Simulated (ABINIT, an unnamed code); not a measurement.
**Converging GW for Tellurium (P3_121, 3 atoms a cell) in ABINIT**

What does each rung of G0W0 on Tellurium (P3_121, 3 atoms a cell) cost, and what does it buy?

Program: ABINIT 10.8.3. Level of theory: PBE and many-body steps on it, plane waves. Results are calculated unless marked as measured.

The database entry behind the starting cell differs from later determinations by our own check (inner coordinate of an old entry), so it need not match the best structure at ambient conditions.

## (1) Set-up

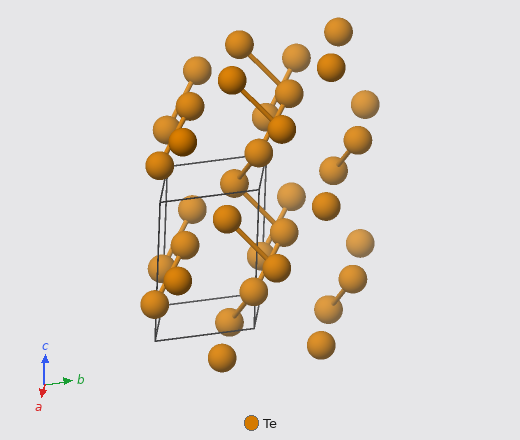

The cell as given, slightly off an axis (tellurium orange). 2×2×2 cells are drawn. Bonds to atoms that aren't drawn are left out. Some periodic images of atoms are drawn too.

The cell and positions come from the Crystallography Open Database and are kept as given unless a step says otherwise. Spin-orbit coupling is left out unless a step names it.

## (2) Empty states on the mesh, 3×3×2 mesh, 474 bands

This step: ABINIT 10.8.3; DFT, PBE, plane waves, norm-conserving pseudopotentials.

The sums over transitions need many empty states on a uniform mesh; this step solves for them.

The input, run.abi:

```
acell 3*1.0 Angstrom
rprim 
  4.454000000025 -0.000000000006 0.000000000000
  -2.227000000008 3.857277148481 0.000000000000
  0.000000000000 0.000000000000 5.924000000000
ntypat 1
znucl 52
natom 3
typat 1 1 1
xred 
  0.269000000000 0.000000000000 0.333333333333
  0.000000000000 0.269000000000 0.666666666667
  0.731000000000 0.731000000000 -0.000000000000
pp_dirpath "pseudos"
pseudos "Te.upf"
ecut 39
ngkpt 3 3 2
nshiftk 1
shiftk 0 0 0
kptopt 1
chksymbreak 0
iscf -2
irdden 1
istwfk *1
nband 474
nbdbuf 42
tolwfr 1e-09
nstep 60
prtvol 0
indata_prefix "in"
outdata_prefix "out"
tmpdata_prefix "tmp"
```

Launch:

```console
OMP_NUM_THREADS=1 mpirun -n 4 abinit run.abi > log
```

Numbers of over 12 decimals in the logs are rounded to 6 here.

Log:

```text
.Version 10.8.3 of ABINIT. v10.8.2 released Aug 2026.

 Symmetries : space group P3_1 2 1 (#152); Bravais hP (primitive hexag.)
[... echo of the input left out ...]
== DATASET  1 ==================================================================
-   mpi_nproc: 4, omp_nthreads: 1 (-1 if OMP is not activated)

--- !DatasetInfo
iteration_state: {dtset: 1, }
dimensions: {natom: 3, nkpt: 6, mband: 474, nsppol: 1, nspinor: 1, nspden: 1, mpw: 8029, }
cutoff_energies: {ecut:  39.0, pawecutdg:  -1.0, }
[...]
5.23013    5.23236    5.23236    5.23817    5.23818    5.25850    5.27290    5.27297
   5.29133    5.31969    5.32252    5.32792    5.32950    5.33166    5.33460    5.33987
   5.35224    5.35546
 prteigrs : prtvol=0 or 1, do not print more k-points.

== END DATASET(S) ==============================================================
================================================================================

 -outvars: echo values of variables after computation  --------
            nband         474
             nkpt           6
          spgroup         152
 [... the other variables as echoed above ...]

 Calculation completed.
```

Wall time 12 min (4 MPI ranks of Intel Xeon Platinum 8488C (Sapphire Rapids), shared host); peak memory 0.74 GiB; 46 min of CPU time.

This step gave:

* gap: 0.1888 eV
* k of the valence top: 0.3333, 0.3333, 0.5
* k of the conduction bottom: 0.3333, 0.3333, 0.5
* least direct gap: 0.1888 eV
* k points computed: 6
* lowest point of the top converged band, above the valence top: 130.3224 eV

On this mesh the gap is 0.189 eV.

The density comes from a self-consistent run that is not shown.

## (3) Screening, 3×3×2 mesh, 85 bands, screening to 95.2 eV

The RPA dielectric matrix is built and inverted for each q.

This step: RPA screening on PBE, plane waves, norm-conserving pseudopotentials.

run.abi, as its differences from that of step 2:

```diff
@@ -21,10 +21,11 @@
 chksymbreak 0
-iscf -2
-irdden 1
 istwfk *1
-nband 474
-nbdbuf 42
-tolwfr 1e-09
-nstep 60
-prtvol 0
+occopt 1
+irdwfk 1
+optdriver 3
+nband 85
+ecuteps 3.5
+inclvkb 2
+awtr 1
+symchi 1
 indata_prefix "in"
```

Log:

```text
.Version 10.8.3 of ABINIT. v10.8.2 released Aug 2026.

 Symmetries : space group P3_1 2 1 (#152); Bravais hP (primitive hexag.)
[... echo of the input left out ...]
== DATASET  1 ==================================================================
-   mpi_nproc: 4, omp_nthreads: 1 (-1 if OMP is not activated)

--- !DatasetInfo
iteration_state: {dtset: 1, }
dimensions: {natom: 3, nkpt: 6, mband: 85, nsppol: 1, nspinor: 1, nspden: 1, mpw: 8029, }
cutoff_energies: {ecut:  39.0, pawecutdg:  -1.0, }
electrons: {nelect:   7.20000000E+01, charge:   0.00000000E+00, occopt:   1.00000000E+00, tsmear:   1.00000000E-02, }

 SCREENING: Calculation of the susceptibility and dielectric matrices

 Based on a program developped by R.W. Godby, V. Olevano, G. Onida, and L. Reining.
 Incorporated in ABINIT by V. Olevano, G.-M. Rignanese, and M. Torrent.
.Using double precision arithmetic ; gwpc =  8

[... cell and pseudopotentials left out ...]
--------------------------------------------------------------------------------

 ==== K-mesh for the wavefunctions ====
 Number of points in the irreducible wedge :     6
[... list of points left out ...]
 Together with  6 symmetry operations and time-reversal symmetry
 yields    18 points in the full Brillouin Zone.

 ==== Q-mesh for the screening function ====
 Number of points in the irreducible wedge :     6
[... list of points left out ...]
 Together with  6 symmetry operations and time-reversal symmetry
 yields    18 points in the full Brillouin Zone.

 setmesh: FFT mesh size selected  =    27x   27x   45
          total number of points  =        32805

 vcoul_init : cutoff-mode = AUXILIARY_FUNCTION
 q-points for optical limit:   1
     1)      0.000010    0.000020    0.000030

- screening: taking advantage of time-reversal symmetry
- Maximum band index for partially occupied states nbvw = 36
- Remaining bands to be divided among processors   nbcw = 49
- Number of bands treated by each node ~12

 Number of electrons calculated from density =   72.0000; Expected =   72.0000
 average of density, n =  0.104831
 r_s =    1.3157
 omega_plasma =   31.2321 [eV]

 calculating chi0 at frequencies [eV] :
  1    0.000000E+00    0.000000E+00
  2    0.000000E+00    3.123205E+01

--------------------------------------------------------------------------------
  q-point number  1        q = ( 0.000000, 0.000000, 0.000000) [r.l.u.]
--------------------------------------------------------------------------------
[... chi0 elements left out ...]
 For q-point:  0.000010 0.000020 0.000030
  dielectric constant =   1.31669E+03
  dielectric constant without local fields =   1.64453E+03

  Average fulfillment of the sum rule on Im[epsilon] for q-point    1 :     32.57  [%]
[... wings left out ...]
  q-point number  2        q = ( 0.333333, 0.000000, 0.000000) [r.l.u.]
--------------------------------------------------------------------------------
[... chi0 elements left out ...]
  Average fulfillment of the sum rule on Im[epsilon] for q-point    2 :     38.43  [%]

 [... 4 further q-points ...]
```

Elapsed: 40 s, on 4 MPI ranks; peak memory 1.2 GiB.

This step gave:

```yaml
eps_infinity_with_local_fields_on_this_mesh_along_the_program_s_q_direction: 1317
the_same_without_local_fields: 1645
plasma_frequency: 31.23 eV
plane_waves_in_the_screening_matrix: 213
```

Local fields lower ε∞ by 20 %. The value itself is an artefact of the mesh, where one narrow direct gap carries too much weight.

## (4) 85 bands, 95.2 eV

The self-energy is evaluated for the states that the input lists, and the levels follow from it, in one-shot runs by the linearised quasiparticle equation.

This step: G0W0 on PBE, plane waves, norm-conserving pseudopotentials.

run.abi, as its differences from that of step 3:

```diff
@@ -24,8 +24,17 @@
 irdwfk 1
-optdriver 3
+optdriver 4
 nband 85
+gwcalctyp 0
+ecutsigx 39
+symsigma 1
+nkptgw 2
+kptgw 
+  0.3333333333 0.3333333333 0.5000000000
+  0.0000000000 0.0000000000 0.0000000000
+bdgw 
+  35 39
+  34 38
 ecuteps 3.5
-inclvkb 2
-awtr 1
-symchi 1
+irdscr 1
+ppmodel 1
 indata_prefix "in"
```

Log:

```text
.Version 10.8.3 of ABINIT. v10.8.2 released Aug 2026.

 Symmetries : space group P3_1 2 1 (#152); Bravais hP (primitive hexag.)
[... echo of the input left out ...]
== DATASET  1 ==================================================================
-   mpi_nproc: 4, omp_nthreads: 1 (-1 if OMP is not activated)

--- !DatasetInfo
iteration_state: {dtset: 1, }
dimensions: {natom: 3, nkpt: 6, mband: 85, nsppol: 1, nspinor: 1, nspden: 1, mpw: 8029, }
cutoff_energies: {ecut:  39.0, pawecutdg:  -1.0, }
electrons: {nelect:   7.20000000E+01, charge:   0.00000000E+00, occopt:   1.00000000E+00, tsmear:   1.00000000E-02, }

 SIGMA: Calculation of the GW corrections

 Based on a program developped by R.W. Godby, V. Olevano, G. Onida, and L. Reining.
 Incorporated in ABINIT by V. Olevano, G.-M. Rignanese, and M. Torrent.
.Using double precision arithmetic ; gwpc =  8

[... cell and pseudopotentials left out ...]
--------------------------------------------------------------------------------

 ==== K-mesh for the wavefunctions ====
 Number of points in the irreducible wedge :     6
[... list of points left out ...]
 Together with  6 symmetry operations and time-reversal symmetry
 yields    18 points in the full Brillouin Zone.

 ==== Q-mesh for screening function ====
 Number of points in the irreducible wedge :     6
[... list of points left out ...]
 Together with  6 symmetry operations and time-reversal symmetry
 yields    18 points in the full Brillouin Zone.

 vcoul_init : cutoff-mode = AUXILIARY_FUNCTION
 q-points for optical limit:   1
     1)      0.000010    0.000020    0.000030
 setmesh: FFT mesh size selected  =    45x   45x   72
          total number of points  =       145800

 Number of electrons calculated from density =   72.0000; Expected =   72.0000
 average of density, n =  0.104831
 r_s =    1.3157
 omega_plasma =   31.2321 [eV]

 === KS Band Gaps ===
  >>>> For spin  1
   Minimum direct gap =   0.1887 [eV], located at k-point      :   0.3333  0.3333  0.5000
   Fundamental gap    =   0.1887 [eV], Top of valence bands at :   0.3333  0.3333  0.5000
                                       Bottom of conduction at :   0.3333  0.3333  0.5000
 SIGMA fundamental parameters:
 PLASMON POLE MODEL  1
 number of plane-waves for SigmaX                 8029
 number of plane-waves for SigmaC and W            213
 number of plane-waves for wavefunctions          8029
 number of bands                                    85
 number of independent spin polarizations            1
 number of spinorial components                      1
 number of k-points in IBZ                           6
 number of q-points in IBZ                           6
 number of symmetry operations                       6
 number of k-points in BZ                           18
 number of q-points in BZ                           18
 number of frequencies for dSigma/dE                 9
 frequency step for dSigma/dE [eV]                0.25
 number of omega for Sigma on real axis              0
 max omega for Sigma on real axis  [eV]           0.00
 zcut for avoiding poles [eV]                     0.10

 EPSILON^-1 parameters (SCR file):
 dimension of the eps^-1 matrix on file            213
 dimension of the eps^-1 matrix used               213
 number of plane-waves for wavefunctions          8029
 number of bands                                    85
 number of q-points in IBZ                           6
 number of frequencies                               2
 number of real frequencies                          1
 number of imag frequencies                          1

 matrix elements of self-energy operator (all in [eV])

 Perturbative Calculation

--- !SelfEnergy_ee
iteration_state: {dtset: 1, }
kpoint     : [   0.333,    0.333,    0.500, ]
spin       : 1
KS_gap     :    0.189
QP_gap     :    0.416
Delta_QP_KS:    0.227
data: !SigmaeeData |
     Band     E0 <VxcDFT>   SigX SigC(E0)      Z dSigC/dE  Sig(E)    E-E0       E
       35   6.838 -13.348 -14.415   1.547   0.791  -0.264 -12.968   0.380   7.218
       36   6.838 -13.348 -14.415   1.547   0.791  -0.264 -12.968   0.380   7.218
       37   7.027 -12.763  -9.319  -2.679   0.793  -0.261 -12.156   0.607   7.634
       38   8.172 -12.773  -9.110  -2.879   0.792  -0.262 -12.152   0.621   8.793
       39   8.172 -12.773  -9.110  -2.879   0.792  -0.262 -12.152   0.621   8.793

--- !SelfEnergy_ee
iteration_state: {dtset: 1, }
kpoint     : [   0.000,    0.000,    0.000, ]
spin       : 1
KS_gap     :    1.864
QP_gap     :    2.290
Delta_QP_KS:    0.425
data: !SigmaeeData |
     Band     E0 <VxcDFT>   SigX SigC(E0)      Z dSigC/dE  Sig(E)    E-E0       E
       34   5.166 -12.255 -14.260   2.239   0.782  -0.279 -12.072   0.183   5.349
       35   5.166 -12.255 -14.260   2.239   0.782  -0.279 -12.072   0.183   5.349
       36   5.992 -12.551 -14.380   2.110   0.785  -0.274 -12.331   0.220   6.212
       37   7.856 -13.090  -9.507  -2.764   0.789  -0.268 -12.444   0.646   8.502
       38   7.856 -13.090  -9.507  -2.764   0.789  -0.268 -12.444   0.646   8.502

== END DATASET(S) ==============================================================
================================================================================

 -outvars: echo values of variables after computation  --------
           etotal      0.0000000000E+00
            nband          85
             nkpt           6
          spgroup         152
 [... the other variables as echoed above ...]

 Calculation completed.
```

The job ended after 6.8 s (4 MPI ranks; peak memory 1.1 GiB; 26 s of CPU time).

Numbers from this step:

```
G0W0 gap on the points computed              : 0.4160 eV
starting gap on the mesh                     : 0.1888 eV
k of the valence top                         : 0.3333, 0.3333, 0.5
k of the conduction bottom                   : 0.3333, 0.3333, 0.5
Z at the valence top                         : 0.791
Z at the conduction bottom                   : 0.793
least direct G0W0 gap on the computed points : 0.4160 eV
```

The gap on the mesh goes from 0.19 eV to 0.42 eV, a correction of +0.23 eV.

## (5) Screening, 3×3×2 mesh, 197 bands, screening to 176.9 eV

This step: RPA screening on PBE, plane waves, norm-conserving pseudopotentials.

run.abi, as its differences from that of step 4:

```diff
@@ -24,17 +24,8 @@
 irdwfk 1
-optdriver 4
-nband 85
-gwcalctyp 0
-ecutsigx 39
-symsigma 1
-nkptgw 2
-kptgw 
-  0.3333333333 0.3333333333 0.5000000000
-  0.0000000000 0.0000000000 0.0000000000
-bdgw 
-  35 39
-  34 38
-ecuteps 3.5
-irdscr 1
-ppmodel 1
+optdriver 3
+nband 197
+ecuteps 6.5
+inclvkb 2
+awtr 1
+symchi 1
 indata_prefix "in"
```

Log:

```text
.Version 10.8.3 of ABINIT. v10.8.2 released Aug 2026.

 Symmetries : space group P3_1 2 1 (#152); Bravais hP (primitive hexag.)
[... echo of the input left out ...]
== DATASET  1 ==================================================================
-   mpi_nproc: 4, omp_nthreads: 1 (-1 if OMP is not activated)

--- !DatasetInfo
iteration_state: {dtset: 1, }
dimensions: {natom: 3, nkpt: 6, mband: 197, nsppol: 1, nspinor: 1, nspden: 1, mpw: 8029, }
cutoff_energies: {ecut:  39.0, pawecutdg:  -1.0, }
electrons: {nelect:   7.20000000E+01, charge:   0.00000000E+00, occopt:   1.00000000E+00, tsmear:   1.00000000E-02, }

 SCREENING: Calculation of the susceptibility and dielectric matrices

 Based on a program developped by R.W. Godby, V. Olevano, G. Onida, and L. Reining.
 Incorporated in ABINIT by V. Olevano, G.-M. Rignanese, and M. Torrent.
.Using double precision arithmetic ; gwpc =  8

[... cell and pseudopotentials left out ...]
--------------------------------------------------------------------------------

 ==== K-mesh for the wavefunctions ====
 Number of points in the irreducible wedge :     6
[... list of points left out ...]
 Together with  6 symmetry operations and time-reversal symmetry
 yields    18 points in the full Brillouin Zone.

 ==== Q-mesh for the screening function ====
 Number of points in the irreducible wedge :     6
[... list of points left out ...]
 Together with  6 symmetry operations and time-reversal symmetry
 yields    18 points in the full Brillouin Zone.

 setmesh: FFT mesh size selected  =    30x   30x   45
          total number of points  =        40500

 vcoul_init : cutoff-mode = AUXILIARY_FUNCTION
 q-points for optical limit:   1
     1)      0.000010    0.000020    0.000030

- screening: taking advantage of time-reversal symmetry
- Maximum band index for partially occupied states nbvw = 36
- Remaining bands to be divided among processors   nbcw = 161
- Number of bands treated by each node ~40

 Number of electrons calculated from density =   72.0000; Expected =   72.0000
 average of density, n =  0.104831
 r_s =    1.3157
 omega_plasma =   31.2321 [eV]

 calculating chi0 at frequencies [eV] :
  1    0.000000E+00    0.000000E+00
  2    0.000000E+00    3.123205E+01

--------------------------------------------------------------------------------
  q-point number  1        q = ( 0.000000, 0.000000, 0.000000) [r.l.u.]
--------------------------------------------------------------------------------
[... chi0 elements left out ...]
 For q-point:  0.000010 0.000020 0.000030
  dielectric constant =   1.32857E+03
  dielectric constant without local fields =   1.64459E+03

  Average fulfillment of the sum rule on Im[epsilon] for q-point    1 :     64.10  [%]
[... wings left out ...]
  q-point number  2        q = ( 0.333333, 0.000000, 0.000000) [r.l.u.]
--------------------------------------------------------------------------------
[... chi0 elements left out ...]
  Average fulfillment of the sum rule on Im[epsilon] for q-point    2 :     69.20  [%]

 [... 4 further q-points ...]
```

Wall time 2.2 min (4 MPI ranks); peak memory 1.8 GiB; 9 min of CPU time.

Numbers from this step:

| Quantity | Value |
| --- | --- |
| ε∞ with local fields, on this mesh, along the program's q direction | 1329 |
| the same without local fields | 1645 |
| plasma frequency | 31.23 eV |
| plane waves in the screening matrix | 529 |

(Part 1 of 2 ends here.)

[Paths, hosts, dates, memory and timing lines, banners, echoed tables and standing remarks are left out of the program output.]

[Logs are printed without paths, hosts, clocks, repeated set-up lines and the standing remarks that a program may print on its own settings, such as how far it seeks lower states.]

[Runs of the session that timed out or met a known fault of the program may be left out.]

[Hosts, paths, dates, database ids (printed as entryN), source tags and the programs' standing remarks are cut or masked in the printed files.]

[G0W0 gaps are taken among the corrected bands and points alone; a level outside them can change the order at an edge.]

[Where the unnamed code stands beside ABINIT at settings called matched, ABINIT's density can come from a denser mesh and the files from another edition; pairs whose starting gaps differed by over 0.03 eV were left out, so agreement reads better than it is.]
